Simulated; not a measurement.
# How many bands does the GW gap of LiMgN (Pnma) need?, part 2 of 2

How do accuracy and time trade against each other in G0W0 on LiMgN (Pnma)?

G0W0 on LDA, plane waves, PAW. Known limits of the many-body steps: not at the basis limit; coarse k mesh.

So far. Step 4 (690 empty bands, screening to 180 eV): Against the run with 2×4×4 mesh, 320 empty bands, screening to 108 eV, the gap moves by +0.20 eV. Step 5 (Changing the k mesh: 2×4×2 mesh, 320 empty bands …): Against the run with 2×4×4 mesh, 320 empty bands, screening to 108 eV, the gap moves by −0.04 eV.

**6. Changing the frequency model: 2×4×4 mesh, 690 empty bands, screening to 180 eV, plasmon pole**

A plasmon pole stands in for the full frequency dependence of the screening; this run shows what that costs in accuracy. Bands and cutoff differ from the step before, so it is read against an earlier run that matches them.

File input.yaml:

```yaml
crystal:
  lattice:
    - [7.1586, 0.0, 0.0]
    - [0.0, 3.50691, 0.0]
    - [0.0, 0.0, 5.01424]
  atoms:
    - { symbol: Li, position: [0.0948, 0.25, 0.5281] }
    - { symbol: Li, position: [0.4052, 0.75, 0.0281] }
    - { symbol: Li, position: [0.5948, 0.25, 0.9719] }
    - { symbol: Li, position: [0.9052, 0.75, 0.4719] }
    - { symbol: Mg, position: [0.1442, 0.25, 0.0203] }
    - { symbol: Mg, position: [0.3558, 0.75, 0.5203] }
    - { symbol: Mg, position: [0.6442, 0.25, 0.4797] }
    - { symbol: Mg, position: [0.8558, 0.75, 0.9797] }
    - { symbol: "N", position: [0.3792, 0.25, 0.269] }
    - { symbol: "N", position: [0.1208, 0.75, 0.769] }
    - { symbol: "N", position: [0.8792, 0.25, 0.231] }
    - { symbol: "N", position: [0.6208, 0.75, 0.731] }
kpoints:
  mp_grid: { grid: [2, 4, 4] }
hamiltonian:
  xc: lda
scf:
  occupations: { method: fixed }
gw:
  n_empty_bands: 690
  ecut_chi: 180.0
  qp_bands: [v4, c4]
  qp_kpoints: band_edges
  screening: { model: godby_needs }
```

Started as:

```sh
> dft run input.yaml --threads 3 --pin off --max-ram 92160MiB --backend cuda --events-out ev --progress --plain --runs-dir out --devices 1 --max-vram 13GiB
```

Numbers of over 12 decimals in the logs are rounded to 6 here.

Log:

```text
GPUs: using 1 of 1 available (devices: 1).
[...]
GPU FFT provider: cuFFT
GPU libraries: cuBLAS 13.8.2, cuFFT 12.4.0, cuSOLVER 12.3.4
Crystal: 12 atoms, lattice volume = 125.880 Å³
Basis set: ecut = 420 eV, 2469 PW (Γ)
Bands: 48, of which v1, the nominal top of the filled ones, is band 36 counted from 1 (35 counted from 0)
Symmetry: 8 space group operations
[...]
k-points: 18 of 32
[...]
0    40     11.3609    -6.6450    -4.4675   -11.8551  0.7942    12.1083    12.1035  root
[...]
15    37      9.4946    -6.0841    -3.9255   -10.5963  0.8101    10.0835    10.0813  root
    15    38      9.4946    -6.0841    -3.9255   -10.5963  0.8101    10.0835    10.0813  root
    15    39      9.4946    -6.0841    -3.9255   -10.5963  0.8101    10.0835    10.0813  root
    15    40      9.4946    -6.0841    -3.9255   -10.5963  0.8101    10.0835    10.0813  root
[key lines of the parts left out:]
SCF converged after 7 iterations
Free energy (F): -9917.724787 eV
Fermi energy:    5.729095 eV
```

It took 90 s on 1 × NVIDIA H100 80GB HBM3 (shared by 6 runs) with 3 threads of AMD EPYC 7R13 (Zen 3), shared host; peak memory 4.1 GiB; 3.2 min of CPU time.

Numbers from this step:

```yaml
bands_summed: 726
plasmon_pole_fit_frequency: 28.08 eV
rpa_eps_infinity_on_this_mesh_eigenvalues: 4.832, 5.037, 5.364
plane_waves_in_the_screening_matrix: 699
g0w0_gap_on_the_mesh: 3.465 eV
k_of_the_valence_top: 0, 0, 0
k_of_the_conduction_bottom: 0, 0, 0
starting_gap_on_the_mesh: 2.341 eV
least_direct_g0w0_gap_on_the_computed_points: 3.465 eV
```

Against the run with 2×4×4 mesh, 690 empty bands, screening to 180 eV, the gap moves by −0.08 eV.

**7. Changing the files and raising the bands: 2×4×4 mesh, 1023 empty bands, screening to 234 eV, hard PAW files**

Other atomic data (hard PAW) test the pseudisation: the cutoff goes from 420 to 870 eV, with the same valence electrons. Bands and screening cutoff change too, so the step is no clean test of the files.

Edit input.yaml of step 6 so:

```diff
@@ -22,2 +22,3 @@
   xc: lda
+  pseudopotentials: { kind: paw, source: dft }
 scf:
@@ -25,6 +26,6 @@
 gw:
-  n_empty_bands: 690
-  ecut_chi: 180.0
+  n_empty_bands: 1023
+  ecut_chi: 234.0
   qp_bands: [v4, c4]
   qp_kpoints: band_edges
-  screening: { model: godby_needs }
+  screening: { model: contour_deformation }
```

Log:

```text
GPUs: using 1 of 1 available (devices: 1).
[...]
GPU FFT provider: cuFFT
GPU libraries: cuBLAS 13.8.2, cuFFT 12.4.0, cuSOLVER 12.3.4
Crystal: 12 atoms, lattice volume = 125.880 Å³
Basis set: ecut = 870 eV, 7339 PW (Γ)
Bands: 48, of which v1, the nominal top of the filled ones, is band 36 counted from 1 (35 counted from 0)
Symmetry: 8 space group operations
[...]
k-points: 18 of 32
[...]
0    40     11.2711    -6.6458    -4.6181   -11.8546  0.7551    11.8701    11.8618  root
[...]
15    37      9.4039    -6.0881    -3.9878   -10.6002  0.7850     9.9323     9.9281  root
    15    38      9.4039    -6.0881    -3.9878   -10.6002  0.7850     9.9323     9.9281  root
    15    39      9.4039    -6.0881    -3.9878   -10.6002  0.7850     9.9323     9.9281  root
    15    40      9.4039    -6.0881    -3.9878   -10.6002  0.7850     9.9323     9.9281  root
[key lines of the parts left out:]
SCF converged after 8 iterations
Free energy (F): -9917.878834 eV
Fermi energy:    5.638799 eV
```

The job ended after 2.6 min (1 × NVIDIA H100 80GB HBM3 (shared by 6 runs) with 3 threads; peak memory 6.3 GiB).

This step gave:

| Item | Value |
| --- | --- |
| bands summed | 1059 |
| RPA ε∞ on this mesh (eigenvalues) | 4.830, 5.035, 5.360 |
| plane waves in the screening matrix | 1025 |
| G0W0 gap on the mesh | 3.640 eV |
| k of the valence top | 0, 0, 0 |
| k of the conduction bottom | 0, 0, 0 |
| starting gap on the mesh | 2.339 eV |
| least direct G0W0 gap on the computed points | 3.640 eV |

Against the run with 2×4×4 mesh, 690 empty bands, screening to 180 eV, the gap moves by +0.09 eV.

**8. The runs together**

Times are wall times on 1 × NVIDIA H100 80GB HBM3 (shared by 6 runs) with 3 threads of AMD EPYC 7R13 (Zen 3), shared host, good to a factor of about two.

```tsv
mesh	files	frequency	bands summed	cutoff (eV)	start (eV)	G0W0 (eV)	time	host memory (GiB)
2×4×4	default PAW	contour deformation	149	54	2.341	3.070	18 s	1.2
2×4×4	default PAW	contour deformation	356	108	2.341	3.346	21 s	1.6
2×4×4	default PAW	contour deformation	726	180	2.341	3.547	75 s	2.9
2×4×2	default PAW	contour deformation	356	108	2.341	3.302	14 s	1.4
2×4×4	default PAW	plasmon pole	726	180	2.341	3.465	90 s	4.1
2×4×4	hard PAW	contour deformation	1059	234	2.339	3.640	2.6 min	6.3
```

The parts of the quasiparticle energy at the two band edges (eV; QP = start + Σx + Σc − Vxc):

```tsv
run	edge	start	Σx	Σc	Vxc	Z	QP
149 bands	valence top	5.73	-20.33	3.53	-16.75	0.74	5.68
149 bands	conduction bottom	8.07	-5.02	-3.55	-9.25	0.80	8.75
356 bands	valence top	5.73	-20.33	3.12	-16.75	0.74	5.27
356 bands	conduction bottom	8.07	-5.02	-3.69	-9.25	0.80	8.61
726 bands	valence top	5.73	-20.33	2.87	-16.75	0.73	5.02
726 bands	conduction bottom	8.07	-5.02	-3.73	-9.25	0.80	8.57
```

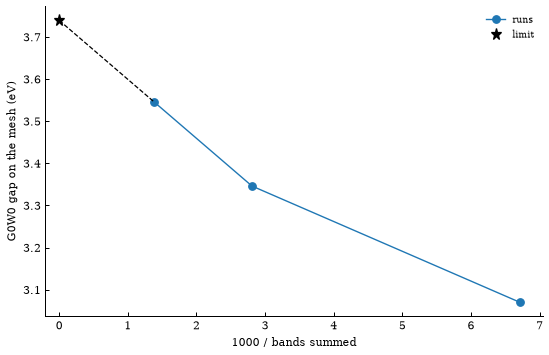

The gap against one over the number of bands; the dashed line carries the two highest rungs to the limit.

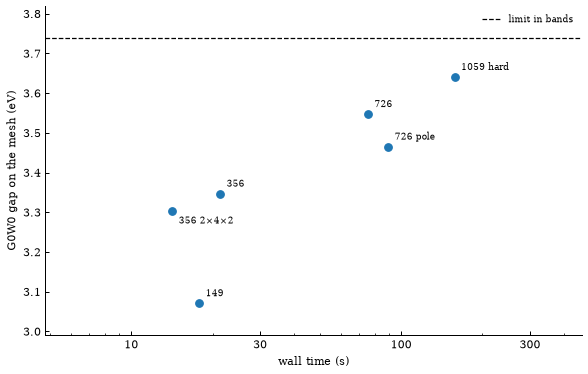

Result against wall time.

**9. Summary of results**

| Property | Result |
| --- | --- |
| 149 bands, 54 eV | 3.070 eV |
| 356 bands, 108 eV | 3.346 eV |
| 726 bands, 180 eV | 3.547 eV |
| estimated limit in bands and cutoff | 3.74 eV |
| mesh and start | 2×4×4, LDA |

In words: A line in one over the bands through the two highest rungs gives 3.74 eV, +0.19 eV from the top rung; the pair below gives 3.54 eV, so the estimate is still climbing. The rungs stand 0.67 eV (149 bands), 0.39 eV (356 bands) and 0.19 eV (726 bands) from it. From 149 to 726 bands the gap moves by +0.48 eV while the time grows 4.2-fold. Σc changes by −0.65 eV at the valence top and −0.18 eV at the conduction bottom, so the valence edge carries most of the change. On the 2×4×2 mesh in place of 2×4×4 the gap differs by −0.04 eV, of which +0.0005 eV is already in the start. The plasmon-pole model gives −0.08 eV against contour deformation, 7 % of the correction, and saved no time in this program. With hard PAW files and 1059 bands the gap is 3.64 eV; the line for the default PAW files gives 3.61 eV at that count, a difference of +0.03 eV that holds the line's own error too. The 2×4×4 mesh is coarse for this cell (its supercell is 14 Å along the shortest edge). The RPA ε∞ on it, from the LDA start, is 4.83, 5.04 and 5.36; such meshes misread the long-range screening, most where the gap is narrow.

[Paths, hosts, dates, memory and timing lines, banners, echoed tables and standing remarks are left out of the program output.]

[Logs are printed without paths, hosts, clocks, repeated set-up lines and the standing remarks that a program may print on its own settings, such as how far it seeks lower states.]

[Runs of the session that timed out or met a known fault of the program may be left out.]

[Cells called generated may have been cut or substituted from an entry of the Crystallography Open Database or the Materials Project.]

[Hosts, paths, dates, database ids (printed as entryN), source tags and the programs' standing remarks are cut or masked in the printed files.]
